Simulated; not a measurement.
**CH$_{7}$NOSSi: molecular dynamics (part 1 of 2)**

The run: molecular dynamics of CH$_{7}$NOSSi. Method and program: RKS revPBE-d3bjatm/def2-SVP.

The geometry comes from this level: PBE0-D4/def2-TZVP. Figures and captions count atoms from 1; the log counts them from 0 in places.

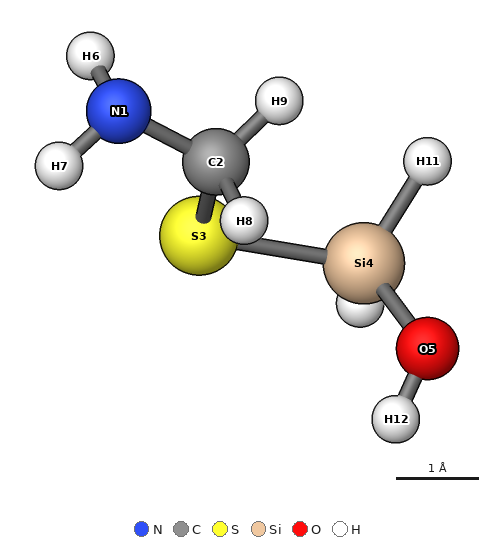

*The structure as given in the input (ball-and-stick view, seen at a tilt; atoms are numbered from 1 in the order of the input).*

Key numbers

- outcome: finished
- mean temperature over the second half: 199 K
- trajectory: 30 steps, 30 fs
- ensemble: nve
- temperature in the input: 300 K
- time step: 1 fs
- potential energy (last step): −23388.5675 eV
- mean-field energy (last step): −23387.8936 eV
- dispersion energy (last step): −0.6739 eV
- SCF solution under orbital rotations (last step): stable
- largest force (length of the vector) (last step): 1.570 eV/Å
- dipole moment (last step): 1.17 D
- hardware: 4 threads of Intel Xeon, 15 GiB of memory available, shared host
- wall time: 18 s (CPU time 66 s)
- peak memory: 0.17 GiB

Remarks

So short a trajectory is not equilibrated.

Input
```yaml
crystal:
  periodic: [false, false, false]
  atoms:
    - {symbol: N, position_ang: [-0.908004, 1.103158, 2.096546]}
    - {symbol: C, position_ang: [-0.668319, 0.291238, 0.953469]}
    - {symbol: S, position_ang: [0.827198, 0.822821, -0.035864]}
    - {symbol: Si, position_ang: [1.079578, -0.860256, -1.294250]}
    - {symbol: O, position_ang: [-0.131403, -1.065361, -2.391503]}
    - {symbol: H, position_ang: [-0.124916, 1.093123, 2.736703]}
    - {symbol: H, position_ang: [-1.100789, 2.063655, 1.845562]}
    - {symbol: H, position_ang: [-1.529316, 0.324807, 0.287718]}
    - {symbol: H, position_ang: [-0.500529, -0.742178, 1.257966]}
    - {symbol: H, position_ang: [2.396752, -0.648420, -1.947033]}
    - {symbol: H, position_ang: [1.050134, -2.110367, -0.499058]}
    - {symbol: H, position_ang: [-0.313386, -0.327422, -2.976256]}
basis:
  gaussian: {orbitals: def2-SVP}
hamiltonian: {xc: {name: revPBE}, dispersion: d3bjatm}
md: {timestep: 1 fs, n_steps: 30, ensemble: nve, temperature: 300, initial_velocities: maxwell_boltzmann, seed: 323}
```

Command:
```bash
dft run in.yaml --threads 4 --pin off --events-out ev --progress --plain --max-ram 10444MiB
```

Output
```
Functional definition: revPBE
  name "revPBE"
  cite "Zhang & Yang, Phys. Rev. Lett. 80, 890 (1998) doi:10.1103/PhysRevLett.80.890"
  cite "Perdew, Burke & Ernzerhof, Phys. Rev. Lett. 77, 3865 (1996) doi:10.1103/PhysRevLett.77.3865"
  parameter kappa = 1.245
  parameter beta = 0.06672455060314922
  exchange = pbe_x(kappa = kappa, mu = beta*pi^2/3)
  correlation = pbe_c(beta = beta)
1280 factors; their error is unknown
mean field evaluation 1: about -23376.7274 eV, gradient 7.5e1 eV
mean field evaluation 2: about -23329.3619 eV, gradient 1.6e2 eV
mean field evaluation 4: about -23387.8868 eV, gradient 1.1e1 eV
mean field evaluation 8: about -23388.1495 eV, gradient 2.0e-1 eV
mean field evaluation 16: about -23388.0668 eV, gradient 5.7e-4 eV
mean field -23388.06683634 eV, -859.4956032345 hartree, gradient 1.1e-5 eV, S^2 0.000000; 0 other end points of the search recorded, 0 dependent functions left out
the calculation of the forces begins
reference -23388.06688448 eV, -859.4956050037 hartree; 29, 29 occupied and 84, 84 virtual orbitals, 1280 factors
md step     0: t =     0.00 fs  T =   300.0 K  F+E_penalty+E_count = -23388.75897333 eV  E_kin = 0.387780 eV  conserved = -23388.37119333 eV  (30 SCF iters)
these checks for a lower state are left out or cut short: starts, cluster_reference, orbital_swaps, neighbouring_geometries, increment
1280 factors; their error is unknown
mean field -23388.04044467 eV, -859.4946333584 hartree, gradient 1.2e-5 eV, S^2 0.000000; 0 other end points of the search recorded, 0 dependent functions left out
the calculation of the forces begins
reference -23388.04049298 eV, -859.4946351337 hartree; 29, 29 occupied and 84, 84 virtual orbitals, 1280 factors
md step     1: t =     1.00 fs  T =   281.0 K  F+E_penalty+E_count = -23388.73256605 eV  E_kin = 0.363158 eV  conserved = -23388.36940822 eV  (31 SCF iters, 3 dispersion substeps)
[... from here on the SCF iterations and repeated set-up lines of each step are left out, up to the last step ...]
md step     2: t =     2.00 fs  T =   239.3 K  F+E_penalty+E_count = -23388.67561272 eV  E_kin = 0.309371 eV  conserved = -23388.36624124 eV  (31 SCF iters, 3 dispersion substeps)
md step     3: t =     3.00 fs  T =   208.1 K  F+E_penalty+E_count = -23388.63425918 eV  E_kin = 0.268949 eV  conserved = -23388.36530969 eV  (31 SCF iters, 3 dispersion substeps)
md step     4: t =     4.00 fs  T =   198.9 K  F+E_penalty+E_count = -23388.62388644 eV  E_kin = 0.257129 eV  conserved = -23388.36675748 eV  (31 SCF iters, 3 dispersion substeps)
md step     5: t =     5.00 fs  T =   195.2 K  F+E_penalty+E_count = -23388.62188532 eV  E_kin = 0.252310 eV  conserved = -23388.36957537 eV  (31 SCF iters, 3 dispersion substeps)
md step     6: t =     6.00 fs  T =   168.3 K  F+E_penalty+E_count = -23388.58772592 eV  E_kin = 0.217590 eV  conserved = -23388.37013547 eV  (31 SCF iters, 3 dispersion substeps)
md step     7: t =     7.00 fs  T =   120.5 K  F+E_penalty+E_count = -23388.52079978 eV  E_kin = 0.155791 eV  conserved = -23388.36500919 eV  (31 SCF iters, 3 dispersion substeps)
md step     8: t =     8.00 fs  T =   102.5 K  F+E_penalty+E_count = -23388.49539138 eV  E_kin = 0.132525 eV  conserved = -23388.36286651 eV  (31 SCF iters, 3 dispersion substeps)
md step     9: t =     9.00 fs  T =   131.6 K  F+E_penalty+E_count = -23388.53889155 eV  E_kin = 0.170065 eV  conserved = -23388.36882670 eV  (31 SCF iters, 3 dispersion substeps)
md step    10: t =    10.00 fs  T =   154.5 K  F+E_penalty+E_count = -23388.57075948 eV  E_kin = 0.199726 eV  conserved = -23388.37103308 eV  (31 SCF iters, 3 dispersion substeps)
md step    11: t =    11.00 fs  T =   144.0 K  F+E_penalty+E_count = -23388.55368849 eV  E_kin = 0.186155 eV  conserved = -23388.36753345 eV  (31 SCF iters, 3 dispersion substeps)
md step    12: t =    12.00 fs  T =   131.5 K  F+E_penalty+E_count = -23388.53439803 eV  E_kin = 0.170031 eV  conserved = -23388.36436732 eV  (32 SCF iters, 3 dispersion substeps)
md step    13: t =    13.00 fs  T =   150.5 K  F+E_penalty+E_count = -23388.55959560 eV  E_kin = 0.194552 eV  conserved = -23388.36504318 eV  (32 SCF iters, 3 dispersion substeps)
md step    14: t =    14.00 fs  T =   193.8 K  F+E_penalty+E_count = -23388.61926051 eV  E_kin = 0.250495 eV  conserved = -23388.36876548 eV  (31 SCF iters, 3 dispersion substeps)
md step    15: t =    15.00 fs  T =   221.9 K  F+E_penalty+E_count = -23388.65827981 eV  E_kin = 0.286837 eV  conserved = -23388.37144259 eV  (31 SCF iters, 3 dispersion substeps)
md step    16: t =    16.00 fs  T =   210.4 K  F+E_penalty+E_count = -23388.64066237 eV  E_kin = 0.271946 eV  conserved = -23388.36871617 eV  (31 SCF iters, 3 dispersion substeps)
md step    17: t =    17.00 fs  T =   190.2 K  F+E_penalty+E_count = -23388.60959144 eV  E_kin = 0.245858 eV  conserved = -23388.36373316 eV  (31 SCF iters, 3 dispersion substeps)
md step    18: t =    18.00 fs  T =   206.8 K  F+E_penalty+E_count = -23388.63317967 eV  E_kin = 0.267276 eV  conserved = -23388.36590401 eV  (31 SCF iters, 3 dispersion substeps)
md step    19: t =    19.00 fs  T =   242.5 K  F+E_penalty+E_count = -23388.68375079 eV  E_kin = 0.313472 eV  conserved = -23388.37027883 eV  (31 SCF iters, 3 dispersion substeps)
md step    20: t =    20.00 fs  T =   253.3 K  F+E_penalty+E_count = -23388.69754692 eV  E_kin = 0.327420 eV  conserved = -23388.37012660 eV  (31 SCF iters, 3 dispersion substeps)
md step    21: t =    21.00 fs  T =   234.4 K  F+E_penalty+E_count = -23388.67079636 eV  E_kin = 0.302925 eV  conserved = -23388.36787108 eV  (31 SCF iters, 3 dispersion substeps)
md step    22: t =    22.00 fs  T =   209.4 K  F+E_penalty+E_count = -23388.63646423 eV  E_kin = 0.270661 eV  conserved = -23388.36580315 eV  (31 SCF iters, 3 dispersion substeps)
md step    23: t =    23.00 fs  T =   200.9 K  F+E_penalty+E_count = -23388.62537396 eV  E_kin = 0.259710 eV  conserved = -23388.36566387 eV  (31 SCF iters, 3 dispersion substeps)
md step    24: t =    24.00 fs  T =   208.8 K  F+E_penalty+E_count = -23388.63810809 eV  E_kin = 0.269903 eV  conserved = -23388.36820489 eV  (32 SCF iters, 3 dispersion substeps)
md step    25: t =    25.00 fs  T =   207.4 K  F+E_penalty+E_count = -23388.63835335 eV  E_kin = 0.268115 eV  conserved = -23388.37023843 eV  (31 SCF iters, 3 dispersion substeps)
md step    26: t =    26.00 fs  T =   180.9 K  F+E_penalty+E_count = -23388.60161257 eV  E_kin = 0.233893 eV  conserved = -23388.36771986 eV  (31 SCF iters, 3 dispersion substeps)
md step    27: t =    27.00 fs  T =   154.5 K  F+E_penalty+E_count = -23388.56494643 eV  E_kin = 0.199752 eV  conserved = -23388.36519465 eV  (31 SCF iters, 3 dispersion substeps)
md step    28: t =    28.00 fs  T =   151.5 K  F+E_penalty+E_count = -23388.56307661 eV  E_kin = 0.195812 eV  conserved = -23388.36726471 eV  (31 SCF iters, 3 dispersion substeps)
md step    29: t =    29.00 fs  T =   156.3 K  F+E_penalty+E_count = -23388.57035851 eV  E_kin = 0.202051 eV  conserved = -23388.36830724 eV  (31 SCF iters, 3 dispersion substeps)
these checks for a lower state are left out or cut short: starts, cluster_reference, orbital_swaps, neighbouring_geometries, increment
1280 factors; their error is unknown
mean field -23387.89356472 eV, -859.4892356199 hartree, gradient 1.7e-5 eV, S^2 0.000000; 0 other end points of the search recorded, 0 dependent functions left out
the calculation of the forces begins
reference -23387.89361375 eV, -859.4892374217 hartree; 29, 29 occupied and 84, 84 virtual orbitals, 1280 factors
1280 factors; their error is unknown
mean field evaluation 256: about -23316.4448 eV, gradient 1.7e2 eV
mean field -23387.89356472 eV, -859.4892356199 hartree, gradient 2.3e-5 eV, S^2 0.000000; 1 other end points of the search recorded, 0 dependent functions left out
the calculation of the forces begins
reference -23387.89361375 eV, -859.4892374217 hartree; 29, 29 occupied and 84, 84 virtual orbitals, 1280 factors
md step    30: t =    30.00 fs  T =   154.5 K  F+E_penalty+E_count = -23388.56748909 eV  E_kin = 0.199771 eV  conserved = -23388.36771802 eV  (31 SCF iters, 3 dispersion substeps)
```

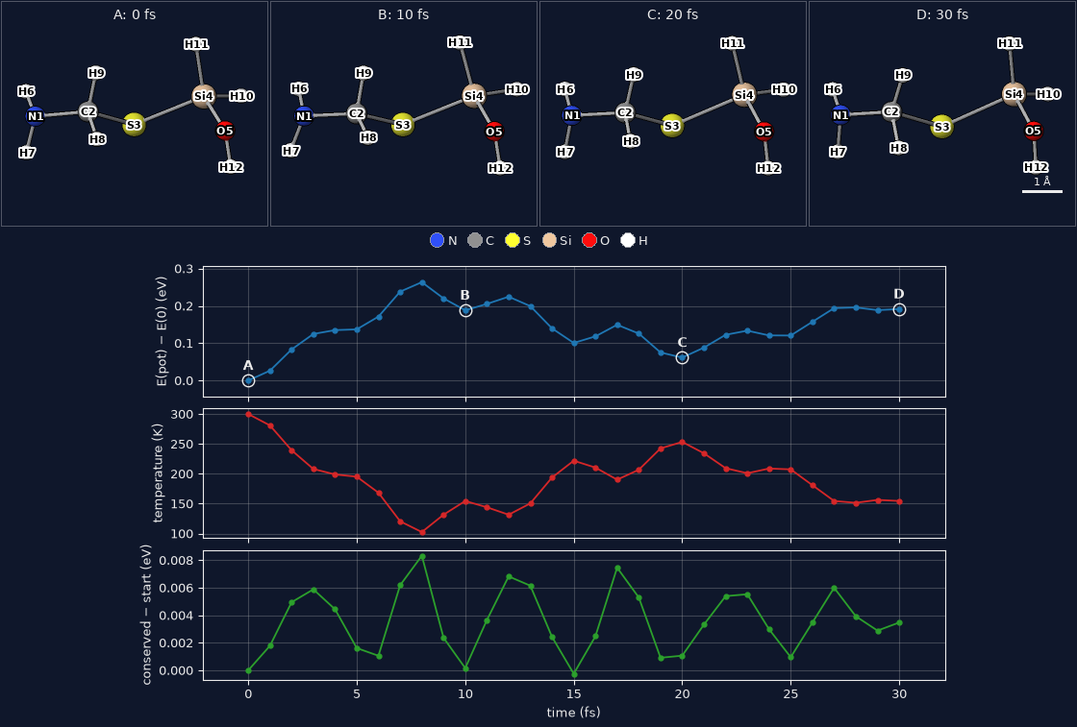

*Frames of the molecular dynamics (ball-and-stick, seen at a tilt) above the curves, on which the letters mark them.*

The trajectory kept here has 31 frames over 30 fs. The temperature starts at 300 K, ranges from 103 to 300 K and averages 199 K over the second half. The potential energy ends 0.191 eV above its first value. The conserved quantity stays within 0.0086 eV. After an unweighted best fit of the last frame on the first, the root-mean-square displacement is 0.14 Å.

```
Total energy: -23388.56753812 eV, -859.5140036855 hartree
Atom 0 at    -0.878587     1.120598     2.173960 Å, force    -0.688905     1.194373    -0.691368 eV/Å
Atom 1 at    -0.784969     0.292080     1.029203 Å, force    -0.070850     0.891666    -1.290755 eV/Å
Atom 2 at     0.796944     0.848911    -0.064122 Å, force     0.043579    -1.013070     0.117620 eV/Å
Atom 3 at     1.151660    -0.911514    -1.316183 Å, force    -0.930416     0.747001     0.175423 eV/Å
Atom 4 at    -0.142722    -1.062585    -2.420225 Å, force     0.459480     0.804890    -0.417076 eV/Å
Atom 5 at    -0.079793     1.076330     2.791017 Å, force     0.670316    -0.305348     0.429566 eV/Å
Atom 6 at    -0.891316     2.113459     1.809571 Å, force    -0.145243    -0.916042     0.688918 eV/Å
Atom 7 at    -1.598033     0.617360     0.313474 Å, force     0.333623    -0.798323     0.540109 eV/Å
Atom 8 at    -0.757515    -0.810935     1.204795 Å, force     0.059271     0.422385     0.023174 eV/Å
Atom 9 at     2.500675    -0.618099    -1.883576 Å, force     0.158934    -0.119322    -0.216380 eV/Å
Atom 10 at     1.042834    -2.220481    -0.631456 Å, force     0.215172    -0.212153     0.340404 eV/Å
Atom 11 at    -0.224191    -0.202546    -2.910639 Å, force    -0.104960    -0.696057     0.300366 eV/Å
Dipole moment:    -0.029478     0.216025     0.109590 e Å
```

Trajectory as extended XYZ (Å, eV, eV/Å), 31 frames, from step=0 to step=30
```
12
Properties=species:S:1:pos:R:3:forces:R:3 step=0 time_fs=0.0 energy=-23388.75897 temperature=300.0
N    -0.9080    1.1032    2.0965   -0.5355  -0.4556   0.0772
C    -0.6683    0.2912    0.9535   -0.0458   0.2789   0.3658
S     0.8272    0.8228   -0.0359    0.5075   0.5858  -0.0881
Si    1.0796   -0.8603   -1.2942    0.6572  -0.0059   0.4066
O    -0.1314   -1.0654   -2.3915   -0.8552  -0.7460  -0.4036
H    -0.1249    1.0931    2.7367    0.5086   0.0267   0.4090
H    -1.1008    2.0637    1.8456   -0.0950   0.6288  -0.1423
H    -1.5293    0.3248    0.2877   -0.4790  -0.0266  -0.4055
H    -0.5005   -0.7422    1.2580    0.0737  -0.6016   0.1407
H     2.3968   -0.6484   -1.9470    0.3584   0.0477  -0.1212
H     1.0501   -2.1104   -0.4991    0.0090  -0.2852   0.1790
H    -0.3134   -0.3274   -2.9763   -0.1039   0.5530  -0.4177
12
Properties=species:S:1:pos:R:3:forces:R:3 step=1 time_fs=1.0 energy=-23388.73257 temperature=281.0
N    -0.9048    1.1006    2.0967   -0.8649   1.0313  -0.0651
C    -0.6725    0.2981    0.9518    0.4001   0.1287   0.5563
S     0.8227    0.8202   -0.0347    0.6489   0.7193  -0.2034
Si    1.0826   -0.8606   -1.2966    0.5399  -0.0395   0.5644
O    -0.1298   -1.0634   -2.3901   -1.0072  -0.4238  -0.7328
H    -0.1152    1.0789    2.7310    0.4529   0.0590   0.3752
H    -1.1032    2.1016    1.8611    0.2142  -0.7868   0.1403
H    -1.5173    0.3161    0.2836   -0.8477  -0.0222  -0.5965
H    -0.4769   -0.7250    1.2707   -0.0154  -0.6724   0.1023
H     2.3939   -0.6787   -1.9515    0.4928   0.1127  -0.1719
H     1.0587   -2.0988   -0.4788   -0.0297  -0.2849   0.1245
H    -0.3218   -0.3237   -2.9848    0.0160   0.1786  -0.0934
12
Properties=species:S:1:pos:R:3:forces:R:3 step=2 time_fs=2.0 energy=-23388.67561 temperature=239.3
N    -0.9021    1.0987    2.0969   -0.8622   1.9818   0.1227
C    -0.6765    0.3051    0.9505    0.5991  -0.2257   0.5804
S     0.8183    0.8178   -0.0337    0.7831   0.8472  -0.3123
Si    1.0858   -0.8610   -1.2987    0.4819  -0.1058   0.6910
O    -0.1288   -1.0617   -2.3892   -1.1489  -0.0648  -1.0728
H    -0.1011    1.0653    2.7289    0.1790   0.0999   0.1689
H    -1.1036    2.1320    1.8781    0.4085  -1.6780   0.2555
H    -1.5134    0.3073    0.2738   -0.9123  -0.0305  -0.5480
H    -0.4534   -0.7143    1.2845   -0.1532  -0.5195  -0.0062
H     2.3958   -0.7079   -1.9576    0.5373   0.1594  -0.1807
H     1.0671   -2.0899   -0.4574   -0.0653  -0.2372   0.0380
H    -0.3301   -0.3183   -2.9942    0.1530  -0.2268   0.2638
12
Properties=species:S:1:pos:R:3:forces:R:3 step=3 time_fs=3.0 energy=-23388.63426 temperature=208.1
N    -0.9001    1.0982    2.0971   -0.6209   2.3266   0.4861
C    -0.6799    0.3119    0.9497    0.5154  -0.6970   0.4062
S     0.8142    0.8156   -0.0327    0.9037   0.9660  -0.4111
Si    1.0891   -0.8615   -1.3006    0.4877  -0.1977   0.7681
O    -0.1285   -1.0600   -2.3890   -1.2112   0.1406  -1.2527
H    -0.0854    1.0527    2.7284   -0.1839   0.1387  -0.0921
H    -1.1001    2.1463    1.8974    0.4652  -1.9713   0.2265
H    -1.5182    0.2981    0.2588   -0.6605  -0.0322  -0.2463
H    -0.4314   -0.7086    1.2981   -0.3240  -0.2404  -0.1574
H     2.4028   -0.7356   -1.9655    0.4797   0.1908  -0.1419
H     1.0748   -2.0834   -0.4355   -0.0963  -0.1582  -0.0704
H    -0.3368   -0.3151   -3.0011    0.2452  -0.4660   0.4849
12
Properties=species:S:1:pos:R:3:forces:R:3 step=4 time_fs=4.0 energy=-23388.62389 temperature=198.9
N    -0.8984    1.0993    2.0976   -0.2856   2.0913   0.8509
C    -0.6829    0.3181    0.9493    0.2563  -1.1626   0.1237
S     0.8104    0.8137   -0.0319    1.0050   1.0720  -0.4972
Si    1.0926   -0.8620   -1.3023    0.5392  -0.3037   0.7878
O    -0.1289   -1.0582   -2.3895   -1.1567   0.1075  -1.1909
H    -0.0713    1.0413    2.7270   -0.4856   0.1636  -0.2850
H    -1.0921    2.1418    1.9190    0.3894  -1.6892   0.0925
H    -1.5293    0.2886    0.2414   -0.2405  -0.0123   0.1854
H    -0.4125   -0.7051    1.3103   -0.4931   0.0396  -0.3077
H     2.4144   -0.7615   -1.9747    0.3347   0.2130  -0.0626
H     1.0815   -2.0783   -0.4144   -0.1217  -0.0685  -0.1861
H    -0.3413   -0.3163   -3.0033    0.2585  -0.4507   0.4891
12
Properties=species:S:1:pos:R:3:forces:R:3 step=5 time_fs=5.0 energy=-23388.62189 temperature=195.2
N    -0.8970    1.1019    2.0988    0.0437   1.2497   1.1122
C    -0.6857    0.3234    0.9489   -0.0345  -1.5158  -0.1377
S     0.8069    0.8122   -0.0312    1.0838   1.1619  -0.5694
Si    1.0964   -0.8626   -1.3036    0.6049  -0.4091   0.7536
O    -0.1301   -1.0564   -2.3907   -0.9847  -0.1615  -0.8892
H    -0.0620    1.0315    2.7229   -0.6253   0.1649  -0.3366
H    -1.0804    2.1211    1.9414    0.1859  -0.8058  -0.1227
H    -1.5427    0.2790    0.2257    0.1657   0.0288   0.5876
H    -0.3983   -0.7013    1.3195   -0.6253   0.2277  -0.4188
H     2.4292   -0.7853   -1.9845    0.1377   0.2317   0.0399
H     1.0872   -2.0739   -0.3951   -0.1411   0.0121  -0.2942
H    -0.3433   -0.3218   -3.0009    0.1893  -0.1845   0.2754
12
Properties=species:S:1:pos:R:3:forces:R:3 step=6 time_fs=6.0 energy=-23388.58773 temperature=168.3
N    -0.8955    1.1053    2.1007    0.2913  -0.1390   1.2183
C    -0.6885    0.3274    0.9484   -0.2641  -1.6874  -0.2953
S     0.8037    0.8110   -0.0307    1.1392   1.2319  -0.6276
Si    1.1003   -0.8633   -1.3048    0.6533  -0.4971   0.6765
O    -0.1318   -1.0546   -2.3924   -0.7340  -0.5757  -0.4350
H    -0.0586    1.0234    2.7155   -0.5586   0.1388  -0.2267
H    -1.0669    2.0927    1.9627   -0.1155   0.6146  -0.3861
H    -1.5546    0.2697    0.2157    0.4414   0.0808   0.8532
H    -0.3901   -0.6953    1.3247   -0.6958   0.2770  -0.4666
H     2.4453   -0.8069   -1.9939   -0.0697   0.2503   0.1454
H     1.0914   -2.0694   -0.3785   -0.1548   0.0686  -0.3816
H    -0.3434   -0.3291   -2.9958    0.0676   0.2373  -0.0744
12
Properties=species:S:1:pos:R:3:forces:R:3 step=7 time_fs=7.0 energy=-23388.52080 temperature=120.5
N    -0.8939    1.1086    2.1034    0.3366  -1.5463   1.1196
C    -0.6916    0.3302    0.9477   -0.3891  -1.6489  -0.3268
S     0.8008    0.8101   -0.0304    1.1720   1.2779  -0.6724
Si    1.1044   -0.8643   -1.3056    0.6622  -0.5520   0.5701
O    -0.1340   -1.0532   -2.3944   -0.4831  -0.9403  -0.0108
H    -0.0606    1.0165    2.7060   -0.2922   0.0905   0.0222
H    -1.0546    2.0701    1.9802   -0.3975   2.0371  -0.6116
H    -1.5622    0.2611    0.2139    0.5386   0.1331   0.9374
H    -0.3886   -0.6866    1.3255   -0.6916   0.1747  -0.4400
H     2.4608   -0.8261   -2.0020   -0.2517   0.2694   0.2365
H     1.0942   -2.0642   -0.3656   -0.1634   0.0914  -0.4387
H    -0.3429   -0.3341   -2.9915   -0.0409   0.6134  -0.3856
```
